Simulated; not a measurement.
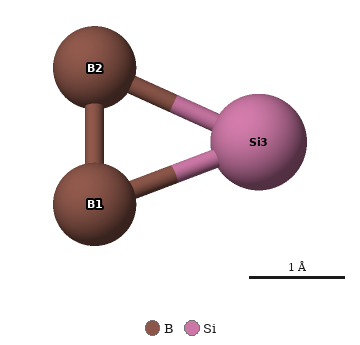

Fig. 1: The starting structure (ball-and-stick view, seen at a tilt; atoms are numbered from 1 in the order of the input). Bond lengths as drawn: B–B 1.51 Å and B–Si 1.90 Å.

# Molecular dynamics of B2Si

The run: molecular dynamics of B2Si. Method and program: RKS BLYP/def2-SVP.

The geometry comes from this level: r2SCAN-D4/def2-TZVP. Figures and captions count atoms from 1; the log counts them from 0 in places.

**The input**
```yaml
crystal:
  periodic: [false, false, false]
  atoms:
    - {symbol: B, position_ang: [0.028393, 0.855917, 0.415395]}
    - {symbol: B, position_ang: [-0.645680, 0.085164, -0.694117]}
    - {symbol: Si, position_ang: [0.617287, -0.941081, 0.278721]}
basis:
  gaussian: {orbitals: def2-SVP}
hamiltonian: {xc: {name: BLYP}}
md: {timestep: 1 fs, n_steps: 15, ensemble: nvt_nose_hoover, temperature: 700, initial_velocities: maxwell_boltzmann, seed: 504}
scf: {omitted_lower_state_checks: [starts]}
```

Hardware: 2 threads of Arm Neoverse V2, 23 GiB of memory available, shared host.

Launch command:
```bash
dft run in.yaml --threads 2 --pin off --events-out ev --progress --plain --max-ram 4352MiB
```

**The program's output**
```
Functional definition: BLYP
  name "BLYP"
  cite "Becke, Phys. Rev. A 38, 3098 (1988) doi:10.1103/PhysRevA.38.3098"
  cite "Lee, Yang & Parr, Phys. Rev. B 37, 785 (1988) doi:10.1103/PhysRevB.37.785"
  parameter beta = 0.0042
  parameter a = 0.04918
  parameter b = 0.132
  parameter c = 0.2533
  parameter d = 0.349
  exchange = b88_x(beta = beta)
  correlation = lyp_c(a = a, b = b, c = c, d = d)
these checks for a lower state are left out or cut short: starts
504 factors; their error is unknown
mean field evaluation 1: about -9210.3699 eV, gradient 4.9e1 eV
mean field evaluation 2: about -9150.2961 eV, gradient 1.2e2 eV
mean field evaluation 4: about -9216.9109 eV, gradient 2.5e1 eV
mean field evaluation 8: about -9220.1193 eV, gradient 1.4e-1 eV
mean field evaluation 16: about -9220.0805 eV, gradient 6.8e-5 eV
mean field -9220.08054271 eV, -338.8317103494 hartree, gradient 6.8e-5 eV, S^2 0.000000; 0 other end points of the search recorded, 0 dependent functions left out
the calculation of the forces begins
reference -9220.08078054 eV, -338.8317190897 hartree; 12, 12 occupied and 34, 34 virtual orbitals, 504 factors
md step     0: t =     0.00 fs  T =   700.0 K  F+E_penalty+E_count = -9220.08054271 eV  E_kin = 0.090482 eV  conserved = -9219.99006071 eV  (26 SCF iters)
these checks for a lower state are left out or cut short: starts, cluster_reference, orbital_swaps, neighbouring_geometries, increment
504 factors; their error is unknown
mean field -9220.09008729 eV, -338.8320611065 hartree, gradient 3.7e-6 eV, S^2 0.000000; 0 other end points of the search recorded, 0 dependent functions left out
[... from here on the field's lines of each further geometry are left out, up to the last ...]
md step     1: t =     1.00 fs  T =   773.4 K  F+E_penalty+E_count = -9220.09008729 eV  E_kin = 0.099973 eV  conserved = -9219.99011421 eV  (31 SCF iters)
md step     2: t =     2.00 fs  T =   777.7 K  F+E_penalty+E_count = -9220.09057817 eV  E_kin = 0.100524 eV  conserved = -9219.99005189 eV  (31 SCF iters)
md step     3: t =     3.00 fs  T =   717.6 K  F+E_penalty+E_count = -9220.08267750 eV  E_kin = 0.092761 eV  conserved = -9219.98991011 eV  (31 SCF iters)
md step     4: t =     4.00 fs  T =   608.2 K  F+E_penalty+E_count = -9220.06835514 eV  E_kin = 0.078616 eV  conserved = -9219.98972885 eV  (31 SCF iters)
md step     5: t =     5.00 fs  T =   469.8 K  F+E_penalty+E_count = -9220.05028215 eV  E_kin = 0.060729 eV  conserved = -9219.98954129 eV  (31 SCF iters)
md step     6: t =     6.00 fs  T =   324.3 K  F+E_penalty+E_count = -9220.03130492 eV  E_kin = 0.041925 eV  conserved = -9219.98937090 eV  (31 SCF iters)
md step     7: t =     7.00 fs  T =   192.0 K  F+E_penalty+E_count = -9220.01406032 eV  E_kin = 0.024824 eV  conserved = -9219.98923190 eV  (31 SCF iters)
md step     8: t =     8.00 fs  T =    89.7 K  F+E_penalty+E_count = -9220.00072994 eV  E_kin = 0.011599 eV  conserved = -9219.98913184 eV  (31 SCF iters)
md step     9: t =     9.00 fs  T =    29.6 K  F+E_penalty+E_count = -9219.99290009 eV  E_kin = 0.003830 eV  conserved = -9219.98907433 eV  (26 SCF iters)
md step    10: t =    10.00 fs  T =    18.8 K  F+E_penalty+E_count = -9219.99148907 eV  E_kin = 0.002435 eV  conserved = -9219.98906102 eV  (24 SCF iters)
md step    11: t =    11.00 fs  T =    59.0 K  F+E_penalty+E_count = -9219.99671074 eV  E_kin = 0.007629 eV  conserved = -9219.98909300 eV  (25 SCF iters)
md step    12: t =    12.00 fs  T =   146.3 K  F+E_penalty+E_count = -9220.00805592 eV  E_kin = 0.018910 eV  conserved = -9219.98917082 eV  (31 SCF iters)
md step    13: t =    13.00 fs  T =   271.2 K  F+E_penalty+E_count = -9220.02428991 eV  E_kin = 0.035054 eV  conserved = -9219.98929359 eV  (31 SCF iters)
md step    14: t =    14.00 fs  T =   418.8 K  F+E_penalty+E_count = -9220.04347988 eV  E_kin = 0.054140 eV  conserved = -9219.98945712 eV  (31 SCF iters)
the calculation of the forces begins
reference -9220.06332053 eV, -338.8310774460 hartree; 12, 12 occupied and 34, 34 virtual orbitals, 504 factors
these checks for a lower state are left out or cut short: starts
504 factors; their error is unknown
mean field -9220.06308244 eV, -338.8310686963 hartree, gradient 2.4e-5 eV, S^2 0.000000; 0 other end points of the search recorded, 0 dependent functions left out
the calculation of the forces begins
reference -9220.06332053 eV, -338.8310774460 hartree; 12, 12 occupied and 34, 34 virtual orbitals, 504 factors
md step    15: t =    15.00 fs  T =   569.7 K  F+E_penalty+E_count = -9220.06308244 eV  E_kin = 0.073638 eV  conserved = -9219.98965071 eV  (13 SCF iters)
```

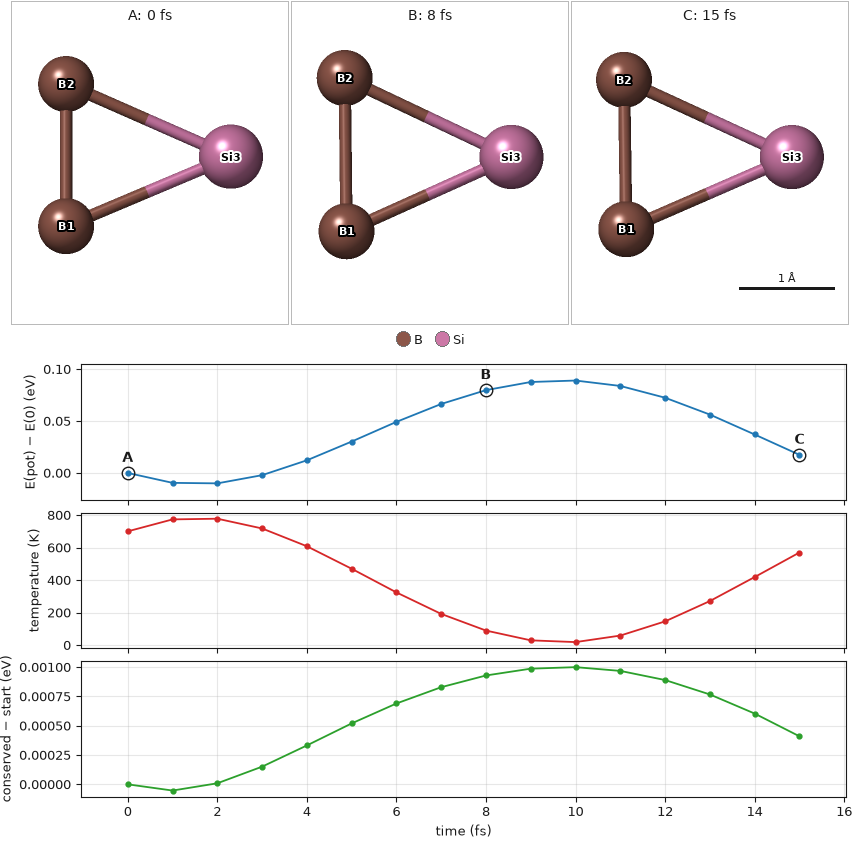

Fig. 2: Frames of the molecular dynamics (ball-and-stick, seen on its broad side) above the curves, on which the letters mark them. The trajectory kept here has 16 frames over 15 fs. The temperature starts at 700 K, ranges from 19 to 778 K and averages 200 K over the second half. The potential energy ends 0.017 eV above its first value. The conserved quantity stays within 0.0011 eV. After an unweighted best fit of the last frame on the first, the root-mean-square displacement is 0.03 Å.

```
Total energy: -9220.06332053 eV, -338.8310774460 hartree
Atom 0 at     0.043463     0.872069     0.439716 Å, force    -0.557970    -0.440789    -0.830118 eV/Å
Atom 1 at    -0.677640     0.081688    -0.731918 Å, force     0.671695     0.445619     0.961252 eV/Å
Atom 2 at     0.623788    -0.945960     0.283909 Å, force    -0.113725    -0.004830    -0.131134 eV/Å
Dipole moment:     0.139338    -0.222913     0.058220 e Å
Checks for a lower state left out: starts
```

**Trajectory as extended XYZ (Å, eV, eV/Å), 16 frames, from step=0 to step=15**
```
3
Properties=species:S:1:pos:R:3:forces:R:3 step=0 time_fs=0.0 energy=-9220.08054 temperature=700.0
B     0.0284    0.8559    0.4154    0.1807   0.6473   0.4947
B    -0.6457    0.0852   -0.6941   -0.5110  -0.1437  -0.6439
Si    0.6173   -0.9411    0.2787    0.3303  -0.5035   0.1491
3
Properties=species:S:1:pos:R:3:forces:R:3 step=1 time_fs=1.0 energy=-9220.09009 temperature=773.4
B     0.0329    0.8592    0.4220   -0.0365   0.3757   0.1268
B    -0.6509    0.0815   -0.7017   -0.2428   0.0743  -0.2420
Si    0.6176   -0.9409    0.2791    0.2793  -0.4500   0.1153
3
Properties=species:S:1:pos:R:3:forces:R:3 step=2 time_fs=2.0 energy=-9220.09058 temperature=777.7
B     0.0373    0.8629    0.4287   -0.2355   0.1164  -0.2150
B    -0.6564    0.0779   -0.7095    0.0135   0.2696   0.1360
Si    0.6180   -0.9410    0.2795    0.2220  -0.3859   0.0790
3
Properties=species:S:1:pos:R:3:forces:R:3 step=3 time_fs=3.0 energy=-9220.08268 temperature=717.6
B     0.0416    0.8667    0.4352   -0.4089  -0.1193  -0.5172
B    -0.6618    0.0745   -0.7172    0.2472   0.4351   0.4751
Si    0.6184   -0.9411    0.2800    0.1618  -0.3158   0.0421
3
Properties=species:S:1:pos:R:3:forces:R:3 step=4 time_fs=4.0 energy=-9220.06835 temperature=608.2
B     0.0455    0.8703    0.4412   -0.5537  -0.3249  -0.7734
B    -0.6671    0.0715   -0.7245    0.4521   0.5688   0.7674
Si    0.6189   -0.9414    0.2805    0.1016  -0.2440   0.0060
3
Properties=species:S:1:pos:R:3:forces:R:3 step=5 time_fs=5.0 energy=-9220.05028 temperature=469.8
B     0.0489    0.8737    0.4466   -0.6697  -0.4973  -0.9822
B    -0.6719    0.0690   -0.7311    0.6256   0.6716   1.0101
Si    0.6195   -0.9417    0.2809    0.0442  -0.1743  -0.0280
3
Properties=species:S:1:pos:R:3:forces:R:3 step=6 time_fs=6.0 energy=-9220.03131 temperature=324.3
B     0.0517    0.8766    0.4511   -0.7586  -0.6359  -1.1450
B    -0.6762    0.0672   -0.7368    0.7669   0.7461   1.2037
Si    0.6201   -0.9421    0.2814   -0.0083  -0.1102  -0.0587
3
Properties=species:S:1:pos:R:3:forces:R:3 step=7 time_fs=7.0 energy=-9220.01406 temperature=192.0
B     0.0538    0.8790    0.4545   -0.8225  -0.7413  -1.2646
B    -0.6798    0.0659   -0.7414    0.8766   0.7954   1.3502
Si    0.6206   -0.9426    0.2818   -0.0541  -0.0542  -0.0856
3
Properties=species:S:1:pos:R:3:forces:R:3 step=8 time_fs=8.0 energy=-9220.00073 temperature=89.7
B     0.0552    0.8807    0.4568   -0.8638  -0.8144  -1.3443
B    -0.6826    0.0654   -0.7448    0.9558   0.8226   1.4522
Si    0.6212   -0.9430    0.2823   -0.0919  -0.0082  -0.1079
3
Properties=species:S:1:pos:R:3:forces:R:3 step=9 time_fs=9.0 energy=-9219.99290 temperature=29.6
B     0.0558    0.8817    0.4580   -0.8844  -0.8562  -1.3863
B    -0.6845    0.0657   -0.7469    1.0054   0.8299   1.5117
Si    0.6217   -0.9435    0.2826   -0.1210   0.0263  -0.1255
3
Properties=species:S:1:pos:R:3:forces:R:3 step=10 time_fs=10.0 energy=-9219.99149 temperature=18.8
B     0.0556    0.8819    0.4579   -0.8850  -0.8673  -1.3920
B    -0.6856    0.0667   -0.7476    1.0260   0.8185   1.5300
Si    0.6222   -0.9439    0.2830   -0.1410   0.0488  -0.1381
3
Properties=species:S:1:pos:R:3:forces:R:3 step=11 time_fs=11.0 energy=-9219.99671 temperature=59.0
B     0.0546    0.8813    0.4565   -0.8658  -0.8476  -1.3613
B    -0.6857    0.0684   -0.7470    1.0176   0.7884   1.5070
Si    0.6226   -0.9444    0.2833   -0.1518   0.0592  -0.1457
3
Properties=species:S:1:pos:R:3:forces:R:3 step=12 time_fs=12.0 energy=-9220.00806 temperature=146.3
B     0.0529    0.8800    0.4539   -0.8257  -0.7964  -1.2929
B    -0.6849    0.0708   -0.7451    0.9794   0.7386   1.4414
Si    0.6230   -0.9448    0.2835   -0.1538   0.0578  -0.1485
3
Properties=species:S:1:pos:R:3:forces:R:3 step=13 time_fs=13.0 energy=-9220.02429 temperature=271.2
B     0.0504    0.8779    0.4502   -0.7628  -0.7124  -1.1840
B    -0.6833    0.0738   -0.7418    0.9102   0.6668   1.3307
Si    0.6233   -0.9452    0.2837   -0.1474   0.0456  -0.1468
3
Properties=species:S:1:pos:R:3:forces:R:3 step=14 time_fs=14.0 energy=-9220.04348 temperature=418.8
B     0.0472    0.8753    0.4454   -0.6745  -0.5943  -1.0310
B    -0.6808    0.0775   -0.7374    0.8081   0.5703   1.1718
Si    0.6236   -0.9456    0.2838   -0.1336   0.0240  -0.1408
3
Properties=species:S:1:pos:R:3:forces:R:3 step=15 time_fs=15.0 energy=-9220.06308 temperature=569.7
B     0.0435    0.8721    0.4397   -0.5580  -0.4408  -0.8301
B    -0.6776    0.0817   -0.7319    0.6717   0.4456   0.9613
Si    0.6238   -0.9460    0.2839   -0.1137  -0.0048  -0.1311
```

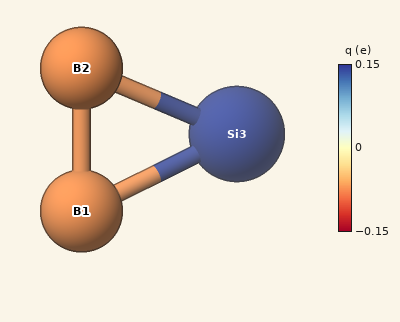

Fig. 3: Mulliken charges, as the colour of each atom (ball-and-stick view, seen at a tilt; atoms are numbered from 1 in the order of the input). By element: B −0.07 and Si +0.14 e.

**Summary**

```json
{"quantity": "outcome", "value": "finished"}
{"quantity": "mean temperature over the second half", "value": "200 K"}
{"quantity": "trajectory", "value": "15 steps, 15 fs"}
{"quantity": "ensemble", "value": "nvt_nose_hoover"}
{"quantity": "temperature in the input", "value": "700 K"}
{"quantity": "time step", "value": "1 fs"}
{"quantity": "potential energy (last step)", "value": "−9220.0633 eV"}
{"quantity": "SCF solution under orbital rotations (last step)", "value": "stable"}
{"quantity": "largest force (length of the vector) (last step)", "value": "1.254 eV/Å"}
{"quantity": "dipole moment (last step)", "value": "1.29 D"}
{"quantity": "wall time", "value": "4.7 s (CPU time 8.7 s)"}
{"quantity": "peak memory", "value": "0.22 GiB"}
```

**Notes**

So short a trajectory is not equilibrated. The mean temperature stays far from the 700 K of the thermostat over the second half: the run isn't equilibrated.
